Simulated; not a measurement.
# AlNH4+ (doublet): trial inputs and their diagnosis

2 inputs are run for AlNH4+ (doublet) as typed; the log has to tell whether the result can be used and what must change.

Program: an electronic-structure code, Gaussian basis. Level of theory: the settings change from run to run. These are calculated values, not measurements.

25 further runs of the same task are left out: 7 for a known fault of the program, 6 that didn't finish, 12 set aside as unsound or not needed. Runs told in other sessions of the task aren't counted.

### Step 1. The system

The geometry is a PBE0/def2-TZVP stationary point (not a proven minimum) of the parent state, kept for this charge and spin.

6 atoms, charge 1, spin multiplicity 2.

Atoms are counted from 1 here; the program's logs count them from 0.

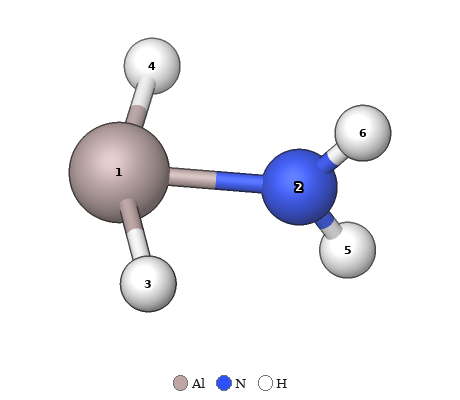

The structure; aluminium light grey, nitrogen blue, hydrogen white; atoms are numbered from 1 in the order of the file.

### Step 2. Attempt 1

The input, in.yaml:

```yaml
crystal:
  periodic: [false, false, false]
  atoms:
    - {symbol: Al, position_ang: [0.000000, 0.000000, 0.718558]}
    - {symbol: N, position_ang: [0.000000, 0.000000, -1.184814]}
    - {symbol: H, position_ang: [0.000000, -1.731178, 0.391627]}
    - {symbol: H, position_ang: [0.000000, 1.731178, 0.391627]}
    - {symbol: H, position_ang: [-0.826335, 0.000000, -1.776862]}
    - {symbol: H, position_ang: [0.826335, 0.000000, -1.776862]}
basis:
  gaussian: {orbitals: def2-mTZVP}
total_charge: 1
magnetization: {spin_polarized: false, initial_magnetization: 7}
correlation: {method: mp2, electrons: outside_noble_gas}
accuracy: high
output: {forces: true}
```

The run is started by

```
dft run in.yaml --threads 1 --pin off --events-out ev --progress --plain --max-ram 2393MiB
```

The log of the run:

```text
Functional definition: HF
  name "HF"
  cite "Fock, Z. Phys. 61, 126 (1930) doi:10.1007/BF01340294"
  parent pbe
  exchange = exact_x
  correlation = 0
1066 factors; integrals over basis functions are off by at most 3.8e-9 eV
mean field evaluation 1: about -8098.8539 eV, gradient 1.6e1 eV
mean field evaluation 2: about -8099.0178 eV, gradient 1.6e1 eV
mean field evaluation 4: about -8100.9855 eV, gradient 1.8e0 eV
mean field evaluation 8: about -8101.0359 eV, gradient 3.9e-1 eV
mean field evaluation 16: about -8101.0448 eV, gradient 4.2e-5 eV
mean field -8101.04482037 eV, -297.7079060631 hartree, gradient 1.4e-8 eV, S^2 15.750000; 2 other end points of the search recorded, 0 dependent functions left out
mean field evaluation 32: about -8100.8044 eV, gradient 5.5e0 eV
6 core orbitals not correlated: weight in the atoms' cores, before any rotation towards them, 1.000 or more for the frozen orbitals, at most 0.000 for the correlated occupied ones
reference -8101.04482037 eV, -297.7079060631 hartree; 9, 2 occupied and 38, 45 virtual orbitals, 1066 factors
second order -3.56828564 eV of doubles, -0.08648155 eV of singles
the calculation of the forces begins
Total energy: -8104.69958756 eV, -297.8422162802 hartree
Atom 0 at     0.000000     0.000000     0.718558 Å, force     0.000000     0.000000     7.492449 eV/Å
Atom 1 at     0.000000     0.000000    -1.184814 Å, force    -0.000000    -0.000000    -5.660155 eV/Å
Atom 2 at     0.000000    -1.731178     0.391627 Å, force    -0.000000    -2.803213    -0.147301 eV/Å
Atom 3 at     0.000000     1.731178     0.391627 Å, force    -0.000000     2.803213    -0.147301 eV/Å
Atom 4 at    -0.826335     0.000000    -1.776862 Å, force    -5.727051     0.000000    -0.768846 eV/Å
Atom 5 at     0.826335     0.000000    -1.776862 Å, force     5.727051     0.000000    -0.768846 eV/Å
Dipole moment:     0.000000    -0.000000    -0.366922 e Å
```

Run time: 2.7 s. Hardware: 1 thread of Arm Neoverse V1, shared host.

What is wrong: The run converged, which proves nothing about the input. Far too many unpaired electrons are asked for. Its energy belongs to the state of multiplicity 8, not to the doublet that was meant. Fix: set initial_magnetization to that of the wanted state.

### Step 3. Attempt 2

The input, in.yaml:

```yaml
crystal:
  periodic: [false, false, false]
  atoms:
    - {symbol: Al, position_ang: [0.000000, 0.000000, 0.380261]}
    - {symbol: N, position_ang: [0.000000, 0.000000, -0.627004]}
    - {symbol: H, position_ang: [0.000000, -0.916139, 0.207249]}
    - {symbol: H, position_ang: [0.000000, 0.916139, 0.207249]}
    - {symbol: H, position_ang: [-0.437296, 0.000000, -0.940315]}
    - {symbol: H, position_ang: [0.437296, 0.000000, -0.940315]}
basis:
  gaussian: {orbitals: cc-pVDZ}
total_charge: 1
magnetization: {spin_polarized: false, initial_magnetization: 1}
hamiltonian: {xc: {name: B3LYP}, pseudopotentials: {relativity: scalar}}
correlation: {method: ccsd_t, electrons: all}
accuracy: high
scf: {lower_state_search: full}
```

The command is unchanged.

The log of the run (excerpt; [...] marks lines left out):

```text
Functional definition: B3LYP
  name "B3LYP"
  cite "Stephens, Devlin, Chabalowski & Frisch, J. Phys. Chem. 98, 11623 (1994) doi:10.1021/j100096a001"
  cite "Becke, Phys. Rev. A 38, 3098 (1988) doi:10.1103/PhysRevA.38.3098"
  cite "Lee, Yang & Parr, Phys. Rev. B 37, 785 (1988) doi:10.1103/PhysRevB.37.785"
  cite "Vosko, Wilk & Nusair, Can. J. Phys. 58, 1200 (1980) doi:10.1139/p80-159"
[...]
1143 factors; integrals over basis functions are off by at most 3.4e-9 eV
[...]
mean field -8066.61592174 eV, -296.4426673753 hartree, gradient 4.2e-9 eV, S^2 0.750000; 6 other end points of the search recorded, 0 dependent functions left out
[...]
reference -8040.45811451 eV, -295.4813856900 hartree; 12, 11 occupied and 40, 41 virtual orbitals, 1143 factors
second order -6.95301247 eV of doubles, -0.31194025 eV of singles
cycle   1  -7.57399818 eV  change   -3.1e-1 eV  update   5.8e-2
[...]
cycle  22  -7.79453306 eV  change   -2.3e-9 eV  update   2.6e-9
perturbative correction -0.19162779 eV, -0.0070421915 hartree
Total energy: -8048.44427536 eV, -295.7748716881 hartree
Relativity: scalar
```

Run time: 28 s. Hardware: 1 thread of Arm Neoverse V1, shared host; peak memory 0.32 GiB.

Diagnosis: The run converged, which proves nothing about the input. The coordinates are scaled by the bohr-ångström factor. The shortest distance is 0.54 Å, against 1.02 Å in the geometry of step 1. Its energy belongs to another geometry. Cure: restore the coordinates in ångström.

### Step 4. How the runs ended

| attempt | level | ended | cause | time |
| --- | --- | --- | --- | --- |
| 1 | MP2 on ROHF/def2-mTZVP | converged | far too many unpaired electrons are asked for | 2.7 s |
| 2 | CCSD(T)/cc-pVDZ | converged | the coordinates are scaled by the bohr-ångström factor | 28 s |

2 converged. The input that converges on a wrong geometry or spin is the dangerous one: no error points at it, so geometry and ⟨S²⟩ have to be checked.
